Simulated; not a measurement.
# BaOsO3: a trial structure relaxed, part 2 of 3

Where does BaOsO3 go from the start given, structure listed in a database for this formula (Pm-3m, No. 221)?

DFT PBEsol, scalar-relativistic, plane waves, PAW.

### Step 3. A loose first relaxation

input.yaml

```yaml
crystal:
  lattice:
    - [4.06423, 0.0, 0.0]
    - [0.0, 4.06423, 0.0]
    - [0.0, 0.0, 4.06423]
  atoms:
    - { symbol: Ba, position: [0.0, 0.0, 0.0] }
    - { symbol: Os, position: [0.5, 0.5, 0.5] }
    - { symbol: O, position: [0.0, 0.5, 0.5] }
    - { symbol: O, position: [0.5, 0.0, 0.5] }
    - { symbol: O, position: [0.5, 0.5, 0.0] }
basis:
  ecutwfc: 420
kpoints:
  mp_grid: { grid: [4, 4, 4] }
hamiltonian:
  xc: pbesol
scf:
  occupations: { method: gaussian, width: 0.1 }
  lower_state_search: "off"
output:
  forces: true
  stress: true
  eigenvalues: true
relax:
  adjacent_minimum: "off"
  f_tol: 0.04
  max_steps: 70
  cell: { stress_tol: 0.4 }
```

Launch:

```console
$ dft run input.yaml --threads 1 --pin off --max-ram 2560MiB --backend cpu --events-out ev --progress --plain --runs-dir out
```

The log of the run:

```text
Warning: RAYON_NUM_THREADS=1 ignored (pool sized by the plan → 1); use --threads N
Engine: dft, aarch64-unknown-linux-gnu
Pseudopotentials: kind: paw
Pseudopotential: Ba, paw, valence charge 10, recommended cutoff 420 eV (normal), Ba.paw
Pseudopotential: Os, paw, valence charge 16, recommended cutoff 420 eV (normal), Os.paw
Pseudopotential: O, paw, valence charge 6, recommended cutoff 420 eV (normal), O.paw
Functional definition: PBEsol
  exchange = pbesol_x
  correlation = pbesol_c
Crystal: 5 atoms, lattice volume = 67.133 Å³
Basis set: ecut = 420 eV, 1357 PW (Γ), exchange–correlation on 60×60×60 points (8 copies of the dense FFT grid, shifted against one another)
Bands: 27, of which v1, the nominal top of the filled ones, is band 22 counted from 1 (21 counted from 0)
Symmetry: 48 space group operations
Space group: Pm-3m (ITA 221), of the structure as read, at distance tolerance 4.1e-5 Å
k-points: 10 of 64
Non-local potential: Ba, projectors of the file, l = 0: 3, l = 1: 2, l = 2: 2, l = 3: 2
Non-local potential: Os, projectors of the file, l = 0: 3, l = 1: 2, l = 2: 2, l = 3: 1
Non-local potential: O, projectors of the file, l = 0: 2, l = 1: 2, l = 2: 1
PAW form: soft (Blöchl's): semilocal exchange-correlation on the pseudo side does not see the compensation charge
PAW frozen core: Ba, regenerated for the run's functional, and the local potential with it (the file was generated under x = pbe(κ = 0.804, μ = 0.2195149727645171), c = pbe(β = 0.06672455060314922))
PAW frozen core: Os, regenerated for the run's functional, and the local potential with it (the file was generated under x = pbe(κ = 0.804, μ = 0.2195149727645171), c = pbe(β = 0.06672455060314922))
PAW frozen core: O, regenerated for the run's functional, and the local potential with it (the file was generated under x = pbe(κ = 0.804, μ = 0.2195149727645171), c = pbe(β = 0.06672455060314922))
PAW one-centre angular grid: Ba, 194 points (default); XC on 64 Gauss nodes
PAW one-centre angular grid: Os, 590 points (default); XC on 64 Gauss nodes
PAW one-centre angular grid: O, 110 points (default); XC on 64 Gauss nodes
Initial density: superposition of atomic densities (neutral atoms: chi_scale 0, normalization atom), corrected by the library's trained network
Initial wavefunctions: pseudopotential atomic-orbital guess
Functional: x = pbesol(κ = 0.804, μ = 0.12345679012345678), c = pbesol(β = 0.046)
SCF iter   1: F=—  HF=-18797.335503 eV  |F-HF|=—  |Δ(HF+E_count)|=         —  Δρ=1.52e-2  dr2=1.28e-1  ethr=1.77e-3  ⟨swp⟩=6.3  Hψ=1209  notcnv=0
preconditioner: auto → Resta (q_TF=auto, 2.543 Å⁻¹)  ε∞=6.2  [insulator: Δε(μ)=0.116 eV  Ē_g=11.541 eV  σ=0.100 eV  W_gap=0.57  n_scr=18 (ndim 8)  ℏωp=26.4 eV  f_vac=0.000  D(μ)=4.61/eV (n_scr^D=56)  ε∞_Penn≈6.2]
SCF iter   2: F=—  HF=-18797.302916 eV  |F-HF|=—  |Δ(HF+E_count)|=   3.26e-2  Δρ=4.10e-3  dr2=1.24e-2  ethr=2.91e-4  ⟨swp⟩=2.3  Hψ=550  notcnv=0  defer=2
SCF iter   3: F=—  HF=-18797.300078 eV  |F-HF|=—  |Δ(HF+E_count)|=   2.84e-3  Δρ=1.17e-3  dr2=7.03e-4  ethr=2.81e-5  ⟨swp⟩=2.0  Hψ=439  notcnv=0  defer=2
SCF iter   4: F=—  HF=-18797.299984 eV  |F-HF|=—  |Δ(HF+E_count)|=   9.46e-5  Δρ=1.53e-4  dr2=2.28e-5  ethr=1.60e-6  ⟨swp⟩=2.5  Hψ=452  notcnv=0  defer=2
SCF iter   5: F=—  HF=-18797.300010 eV  |F-HF|=—  |Δ(HF+E_count)|=   2.65e-5  Δρ=6.16e-5  dr2=2.06e-6  ethr=5.17e-8  ⟨swp⟩=2.0  Hψ=459  notcnv=0  defer=2
SCF iter   6: F=-18797.300010 eV  HF=-18797.300010 eV  |F-HF|=1.14e-8  |Δ(HF+E_count)|=   1.69e-7  Δρ=7.87e-6  dr2=3.54e-8  ethr=2.27e-10  ⟨swp⟩=6.4  Hψ=1372  notcnv=0
SCF 1 converged in 6 iterations: F = -18797.300010 eV  dr2 = 3.54e-8
relax step   1: F+E_penalty+E_count = -18797.30000984 eV  Δ(F+E_penalty+E_count) = +0.000e0 eV  max|allowed force component| = 8.754e-29 eV/Å  Δτ_max = 0.0000 Å  P = -10.922 GPa  Ω = 67.133 Å³  (6 SCF iters, dr2 threshold 1.00e-7 eV, accepted)
Crystal: 5 atoms, lattice volume = 62.063 Å³
Basis set: ecut = 420 eV, 1213 PW (Γ), exchange–correlation on 60×60×60 points (8 copies of the dense FFT grid, shifted against one another)
Initial density: handed on by an earlier stage of this run
Initial wavefunctions: those handed on with the density
iter 1 solved again at ethr=6.55e-5 eV; its pass at ethr=3.10e-3 eV (dr2=2.88e-2 eV) is discarded
SCF iter   1: F=—  HF=-18797.449578 eV  |F-HF|=—  |Δ(HF+E_count)|=         —  Δρ=8.02e-3  dr2=2.87e-2  ethr=6.55e-5  ⟨swp⟩=1.3  Hψ=1379  notcnv=0
preconditioner: auto → Resta (q_TF=auto, 2.576 Å⁻¹)  ε∞=5.6  [insulator: Δε(μ)=0.164 eV  Ē_g=13.235 eV  σ=0.100 eV  W_gap=0.72  n_scr=18 (ndim 8)  ℏωp=28.3 eV  f_vac=0.000  D(μ)=3.62/eV (n_scr^D=32)  ε∞_Penn≈5.6]
SCF iter   2: F=—  HF=-18797.444796 eV  |F-HF|=—  |Δ(HF+E_count)|=   4.78e-3  Δρ=3.10e-3  dr2=5.28e-3  ethr=6.53e-5  ⟨swp⟩=2.5  Hψ=416  notcnv=0
SCF iter   3: F=—  HF=-18797.443990 eV  |F-HF|=—  |Δ(HF+E_count)|=   8.06e-4  Δρ=7.22e-4  dr2=4.26e-4  ethr=1.20e-5  ⟨swp⟩=2.1  Hψ=405  notcnv=0
SCF iter   4: F=—  HF=-18797.443989 eV  |F-HF|=—  |Δ(HF+E_count)|=   7.60e-7  Δρ=1.26e-4  dr2=8.54e-6  ethr=9.68e-7  ⟨swp⟩=2.0  Hψ=423  notcnv=0
iter 5 did not close the SCF: its close was put off for the readings that it lacked (scf_convergence_deferred on its scf_iter line)
SCF iter   5: F=-18797.443989 eV  HF=-18797.443989 eV  |F-HF|=4.67e-8  |Δ(HF+E_count)|=   2.99e-7  Δρ=1.74e-5  dr2=1.41e-7  ethr=1.94e-8  ⟨swp⟩=2.0  Hψ=464  notcnv=0
SCF iter   6: F=-18797.443989 eV  HF=-18797.443989 eV  |F-HF|=3.60e-10  |Δ(HF+E_count)|=   3.75e-9  Δρ=2.18e-6  dr2=1.49e-9  ethr=3.20e-10  ⟨swp⟩=4.4  Hψ=1131  notcnv=0
SCF 2 converged in 6 iterations: F = -18797.443989 eV  dr2 = 1.49e-9
relax step   2: F+E_penalty+E_count = -18797.44398894 eV  Δ(F+E_penalty+E_count) = -1.440e-1 eV  max|allowed force component| = 9.466e-30 eV/Å  Δτ_max = 0.0000 Å  P = +4.144 GPa  Ω = 62.063 Å³  energy of the carried Pulay correction = +1.917e-2 eV  (6 SCF iters, dr2 threshold 5.00e-7 eV, accepted)
Crystal: 5 atoms, lattice volume = 63.379 Å³
Basis set: ecut = 420 eV, 1237 PW (Γ), exchange–correlation on 60×60×60 points (8 copies of the dense FFT grid, shifted against one another)
iter 1 solved again at ethr=5.58e-6 eV; its pass at ethr=3.10e-3 eV (dr2=2.45e-3 eV) is discarded
SCF iter   1: F=—  HF=-18797.454186 eV  |F-HF|=—  |Δ(HF+E_count)|=         —  Δρ=2.33e-3  dr2=2.48e-3  ethr=5.58e-6  ⟨swp⟩=1.3  Hψ=1346  notcnv=0
preconditioner: auto → Resta (q_TF=auto, 2.567 Å⁻¹)  ε∞=5.6  [insulator: Δε(μ)=0.150 eV  Ē_g=13.029 eV  σ=0.100 eV  W_gap=0.69  n_scr=18 (ndim 8)  ℏωp=28.0 eV  f_vac=0.000  D(μ)=3.87/eV (n_scr^D=32)  ε∞_Penn≈5.6]
SCF iter   2: F=—  HF=-18797.453770 eV  |F-HF|=—  |Δ(HF+E_count)|=   4.16e-4  Δρ=8.73e-4  dr2=4.17e-4  ethr=5.58e-6  ⟨swp⟩=2.7  Hψ=442  notcnv=0
SCF iter   3: F=—  HF=-18797.453778 eV  |F-HF|=—  |Δ(HF+E_count)|=   7.56e-6  Δρ=2.04e-4  dr2=3.37e-5  ethr=9.47e-7  ⟨swp⟩=2.3  Hψ=423  notcnv=0
SCF iter   4: F=—  HF=-18797.453773 eV  |F-HF|=—  |Δ(HF+E_count)|=   4.96e-6  Δρ=3.48e-5  dr2=6.80e-7  ethr=7.66e-8  ⟨swp⟩=2.0  Hψ=418  notcnv=0
iter 5 did not close the SCF: its close was put off for the readings that it lacked (scf_convergence_deferred on its scf_iter line)
SCF iter   5: F=-18797.453773 eV  HF=-18797.453773 eV  |F-HF|=7.78e-9  |Δ(HF+E_count)|=   2.14e-8  Δρ=5.05e-6  dr2=1.42e-8  ethr=1.54e-9  ⟨swp⟩=2.0  Hψ=470  notcnv=0
SCF iter   6: F=-18797.453773 eV  HF=-18797.453773 eV  |F-HF|=2.91e-11  |Δ(HF+E_count)|=  4.44e-10  Δρ=6.60e-7  dr2=1.57e-10  ethr=3.24e-11  ⟨swp⟩=2.2  Hψ=828  notcnv=0
SCF 3 converged in 6 iterations: F = -18797.453773 eV  dr2 = 1.57e-10
relax step   3: F+E_penalty+E_count = -18797.45377300 eV  Δ(F+E_penalty+E_count) = -9.784e-3 eV  max|allowed force component| = 6.584e-29 eV/Å  Δτ_max = 0.0000 Å  P = -0.428 GPa  Ω = 63.379 Å³  energy of the carried Pulay correction = +1.405e-2 eV  (6 SCF iters, dr2 threshold 5.00e-7 eV, accepted)
Crystal: 5 atoms, lattice volume = 63.250 Å³
iter 1 solved again at ethr=5.65e-8 eV; its pass at ethr=3.10e-3 eV (dr2=2.48e-5 eV) is discarded
SCF iter   1: F=—  HF=-18797.454385 eV  |F-HF|=—  |Δ(HF+E_count)|=         —  Δρ=2.17e-4  dr2=2.14e-5  ethr=5.65e-8  ⟨swp⟩=2.0  Hψ=1306  notcnv=0
preconditioner: auto → Resta (q_TF=auto, 2.568 Å⁻¹)  ε∞=5.6  [insulator: Δε(μ)=0.154 eV  Ē_g=13.055 eV  σ=0.100 eV  W_gap=0.70  n_scr=18 (ndim 8)  ℏωp=28.0 eV  f_vac=0.000  D(μ)=3.81/eV (n_scr^D=32)  ε∞_Penn≈5.6]
SCF iter   2: F=—  HF=-18797.454445 eV  |F-HF|=—  |Δ(HF+E_count)|=   6.07e-5  Δρ=8.50e-5  dr2=3.97e-6  ethr=4.87e-8  ⟨swp⟩=2.6  Hψ=459  notcnv=0
iter 3 did not close the SCF: its close was put off for the readings that it lacked (scf_convergence_deferred on its scf_iter line)
SCF iter   3: F=-18797.454445 eV  HF=-18797.454445 eV  |F-HF|=1.63e-7  |Δ(HF+E_count)|=   5.81e-7  Δρ=1.90e-5  dr2=2.98e-7  ethr=9.01e-9  ⟨swp⟩=2.1  Hψ=393  notcnv=0
iter 4 did not close the SCF: its close was put off for the readings that it lacked (scf_convergence_deferred on its scf_iter line)
SCF iter   4: F=-18797.454445 eV  HF=-18797.454445 eV  |F-HF|=2.80e-9  |Δ(HF+E_count)|=   4.59e-8  Δρ=3.57e-6  dr2=8.37e-9  ethr=6.78e-10  ⟨swp⟩=2.2  Hψ=409  notcnv=0
iter 5 did not close the SCF: its close was put off for the readings that it lacked (scf_convergence_deferred on its scf_iter line)
SCF iter   5: F=-18797.454445 eV  HF=-18797.454445 eV  |F-HF|=6.91e-11  |Δ(HF+E_count)|=  6.66e-10  Δρ=5.48e-7  dr2=1.43e-10  ethr=1.90e-11  ⟨swp⟩=2.0  Hψ=478  notcnv=0
SCF iter   6: F=-18797.454445 eV  HF=-18797.454445 eV  |F-HF|=3.64e-12  |Δ(HF+E_count)|=  3.64e-12  Δρ=6.39e-8  dr2=1.62e-12  ethr=1.00e-12  ⟨swp⟩=1.9  Hψ=623  notcnv=0
SCF 4 converged in 6 iterations: F = -18797.454445 eV  dr2 = 1.62e-12
relax step   4: F+E_penalty+E_count = -18797.45444473 eV  Δ(F+E_penalty+E_count) = -6.717e-4 eV  max|allowed force component| = 1.189e-29 eV/Å  Δτ_max = 0.0000 Å  P = -0.003 GPa  Ω = 63.250 Å³  energy of the carried Pulay correction = +1.455e-2 eV  (6 SCF iters, dr2 threshold 4.59e-7 eV, accepted)
Basis set: ecut = 420 eV, 1237 PW (Γ), exchange–correlation on 54×54×54 points (8 copies of the dense FFT grid, shifted against one another)
Initial wavefunctions: pseudopotential atomic-orbital guess (no wavefunctions were taken with the density)
iter 1 solved again at ethr=1.27e-7 eV; its pass at ethr=3.10e-3 eV (dr2=5.59e-5 eV) is discarded
SCF iter   1: F=—  HF=-18797.443651 eV  |F-HF|=—  |Δ(HF+E_count)|=         —  Δρ=4.15e-4  dr2=1.62e-5  ethr=1.27e-7  ⟨swp⟩=3.6  Hψ=1956  notcnv=0
preconditioner: auto → Resta (q_TF=auto, 2.568 Å⁻¹)  ε∞=5.6  [insulator: Δε(μ)=0.154 eV  Ē_g=13.054 eV  σ=0.100 eV  W_gap=0.70  n_scr=18 (ndim 8)  ℏωp=28.0 eV  f_vac=0.000  D(μ)=3.81/eV (n_scr^D=32)  ε∞_Penn≈5.6]
SCF iter   2: F=—  HF=-18797.444083 eV  |F-HF|=—  |Δ(HF+E_count)|=   4.32e-4  Δρ=1.99e-4  dr2=3.12e-6  ethr=3.68e-8  ⟨swp⟩=2.1  Hψ=454  notcnv=0
SCF iter   3: F=—  HF=-18797.444084 eV  |F-HF|=—  |Δ(HF+E_count)|=   1.07e-6  Δρ=4.02e-5  dr2=1.43e-7  ethr=7.09e-9  ⟨swp⟩=2.5  Hψ=479  notcnv=0
iter 4 did not close the SCF: its close was put off for the readings that it lacked (scf_convergence_deferred on its scf_iter line)
SCF iter   4: F=-18797.444084 eV  HF=-18797.444084 eV  |F-HF|=1.49e-10  |Δ(HF+E_count)|=   2.02e-7  Δρ=1.26e-6  dr2=5.07e-10  ethr=3.25e-10  ⟨swp⟩=2.4  Hψ=456  notcnv=0
iter 5 did not close the SCF: its close was put off for the readings that it lacked (scf_convergence_deferred on its scf_iter line)
SCF iter   5: F=-18797.444084 eV  HF=-18797.444084 eV  |F-HF|=1.82e-11  |Δ(HF+E_count)|=  1.93e-10  Δρ=3.14e-7  dr2=7.39e-11  ethr=1.15e-12  ⟨swp⟩=2.4  Hψ=494  notcnv=0
SCF iter   6: F=-18797.444084 eV  HF=-18797.444084 eV  |F-HF|=3.64e-12  |Δ(HF+E_count)|=  1.09e-11  Δρ=5.84e-8  dr2=2.68e-12  ethr=1.00e-12  ⟨swp⟩=2.9  Hψ=818  notcnv=0
SCF 5 converged in 6 iterations: F = -18797.444084 eV  dr2 = 2.68e-12
relax step   5: F+E_penalty+E_count = -18797.44408448 eV  Δ(F+E_penalty+E_count) = +1.036e-2 eV  max|allowed force component| = 1.068e-29 eV/Å  Δτ_max = 0.0000 Å  P = -0.294 GPa  Ω = 63.250 Å³  stress off target by 2.94e-1 GPa  SCF on the basis re-selected at this cell (its energy is not comparable with the rows above)  (6 SCF iters)
basis re-selected at this cell: Δ(F+E_penalty+E_count) = +1.036e-2 eV, ΔP = -0.291 GPa vs the last step (what re-selecting the basis moved, of the pressure what is left beyond the Pulay correction that the steps carried, after the strain that the cell walked since its last selection, with what the two solves' SCF thresholds leave and, on support functions, any second-order correction that the steps lacked; it is no measure of the basis error at this ecutwfc). The dense FFT grid was sized anew with the basis: this SCF ran on 27×27×27 points, the steps before it on 30×30×30, so part of this shift can come from that change (see relax.cell in the input reference). This SCF's stress stands 2.94e-1 GPa from its target on what of the cell is left free (relax.cell.stress_tol is 4.00e-1 GPa) and its largest allowed force component is 1.07e-29 eV/Å (relax.f_tol is 4.00e-2 eV/Å): within both
SCF converged after 6 iterations
Free energy (F): -18797.444084 eV
Harris-Foulkes:  -18797.444084 eV  (|F-HF|=3.64e-12)
Internal energy: -18797.425040 eV  (E = F + TS)
E sigma→0 (E₀):  -18797.434562 eV
Entropy (-TS):   -0.019045 eV (-3.809 meV/atom)
Fermi energy:    14.910970 eV
--- Per-component energies (eV) ---
  E_band       = -154.263114
  E_kinetic    = 1258.949895
  E_local      = -2607.306138  (includes V_loc(G=0)·N_el)
  E_nonlocal   = 205.204638
  E_hartree    = 1022.594925
  E_xc         = -651.018779
  E_vxc        = -700.460024  (∫ρ·V_xc dr)
  E_paw        = -14477.485358  (= ΣΔE_a)
  E_vpaw       = -355.848650  (= ΣTr[D̂ρ^β])
  E_aug_tail   = 0.007382  (compensation charges beyond the density's cutoff)
  E_ewald      = -3548.876834
  E_core_change = 0.505230  (= ΣΔE_core)
  E_smearing   = -0.019045  (= −TS)
  E_closure    = 0.000000  (closes the sum)
  Σ components = -18797.444084   (vs F -18797.444084, Δ=0.00e0)
--- Forces (eV/Å), atoms counted from 1 ---
  atom   1  Ba    -0.00000000     0.00000000     0.00000000
  atom   2  Os     0.00000000     0.00000000     0.00000000
  atom   3  O     -0.00000000    -0.00000000    -0.00000000
  atom   4  O      0.00000000    -0.00000000     0.00000000
  atom   5  O     -0.00000000     0.00000000    -0.00000000
  max |Σ_I F_I| component: 9.70e-30 eV/Å
--- Stress (GPa, compression-positive) ---
       -0.294044      -0.000000      -0.000000
       -0.000000      -0.294044       0.000000
       -0.000000       0.000000      -0.294044
  P = ⅓ Tr σ = -0.2940 GPa (-2.940 kbar)
--- Band table (eV; the first three rows and the last of 10) ---
  k-point 0: bands = ["-72.8475", "-32.2755", "-32.2755", "-32.2755", "-12.2260", "-5.3234", "-4.6361", "-4.6361", "2.5560", "2.5560", "2.5560", "9.3503", "9.3503", "9.3503", "10.8209", "10.8209", "10.8209", "11.6765", "11.6765", "11.6765", "11.8257", "11.8257", "11.8257", "15.2741", "15.2741", "17.3441", "17.3441"]
  k-point 1: bands = ["-72.8475", "-32.2832", "-32.2751", "-32.2751", "-12.1525", "-5.3914", "-4.6202", "-4.4173", "2.6391", "2.6391", "2.7563", "7.5283", "9.1812", "9.1812", "9.7594", "9.7594", "10.4157", "10.6128", "11.2219", "11.2219", "11.8819", "13.6657", "13.6657", "15.2787", "17.0227", "18.3241", "18.4368"]
  k-point 2: bands = ["-72.8475", "-32.2907", "-32.2746", "-32.2746", "-12.0760", "-5.5563", "-4.6041", "-4.0387", "2.7263", "2.7263", "2.9589", "6.0153", "8.9191", "8.9191", "9.3231", "9.3231", "10.0102", "10.0716", "10.9983", "10.9983", "11.9399", "14.8567", "14.8567", "15.2827", "17.7883", "19.4137", "19.9578"]
  k-point 9: bands = ["-72.8475", "-32.2887", "-32.2887", "-32.2887", "-11.9083", "-4.1154", "-4.1154", "-4.1154", "1.6902", "1.6902", "1.6902", "5.6405", "6.0656", "6.0656", "8.8460", "8.8460", "8.8460", "12.0043", "12.0043", "12.0043", "15.9140", "15.9140", "15.9140", "18.8798", "18.8798", "18.8798", "21.3490"]
--- Relaxed structure (4 steps of the walk, 4 accepted, 1 SCFs on fresh bases) ---
  F+E_penalty+E_count = -18797.44408448 eV   max|allowed force component| = 1.068e-29 eV/Å   (the final SCF, on the basis selected at the relaxed cell)
  cell:  # Å, volume = 63.2500 Å³
    - [3.984313961934158, -4.81482486096809e-34, 2.407412430484045e-35]
    - [-4.81482486096809e-34, 3.984313961934158, -2.5679065925163143e-34]
    - [-1.0030885127016853e-33, -2.5679065925163143e-34, 3.984313961934158]
  atoms:
    - { symbol: Ba, position: [1.0109296344013867e-34, 4.0476674814906644e-36, 5.9234158265775794e-36] }
    - { symbol: Os, position: [0.5, 0.5, 0.5] }
    - { symbol: O, position: [-2.527324086008609e-35, 0.5, 0.5] }
    - { symbol: O, position: [0.5, 1.0859595682054315e-36, 0.5] }
    - { symbol: O, position: [0.5, 0.5, 9.872359710985108e-37] }
```

It took 7.3 s on 1 thread of Arm Neoverse V2, shared host; peak memory 0.33 GiB.

Step by step:

```csv
step,energy from step 1 (eV/cell),largest force component (eV/Å),pressure (GPa),volume (Å³)
1,0.0000,0.0000,-10.92,67.13
2,-0.1440,0.0000,4.14,62.06
3,-0.1538,0.0000,-0.43,63.38
4,-0.1544,0.0000,0.00,63.25
5,-0.1441,0.0000,-0.29,63.25
```

Step 1 is the start. Step 5 repeats the geometry before it on a plane-wave basis chosen anew for that cell, so its energy need not be comparable with the rows above.

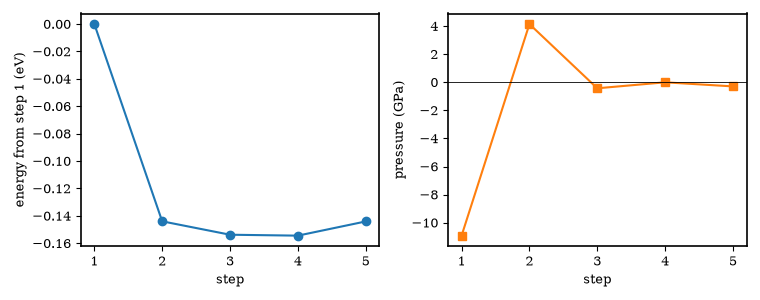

Energy and pressure along the relaxation.

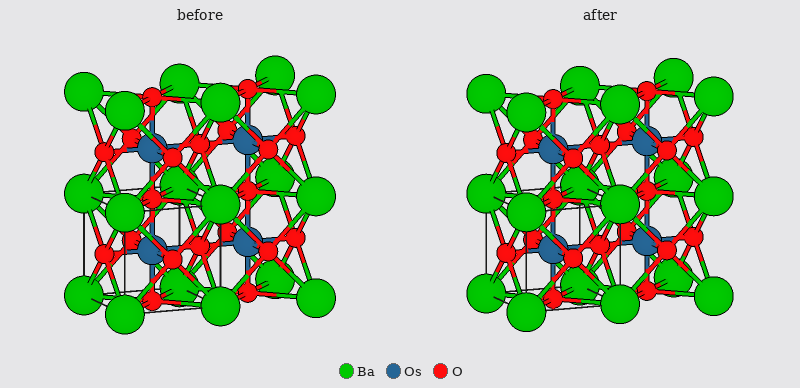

Before and after, at one scale. The change is too small to see at this scale.

|  | before | after | change |
| --- | --- | --- | --- |
| a (Å) | 4.064 | 3.984 | -2.0 % |
| b (Å) | 4.064 | 3.984 | -2.0 % |
| c (Å) | 4.064 | 3.984 | -2.0 % |
| volume (Å³/atom) | 13.43 | 12.65 | -5.8 % |
| shortest distance (Å) | 2.032 | 1.992 | -2.0 % |
| space group (0.01 Å) | Pm-3m | Pm-3m | same |

The run keeps the 48 symmetry operations of the start, so it could not have lowered the symmetry.

(Part 2 of 3 ends here.)
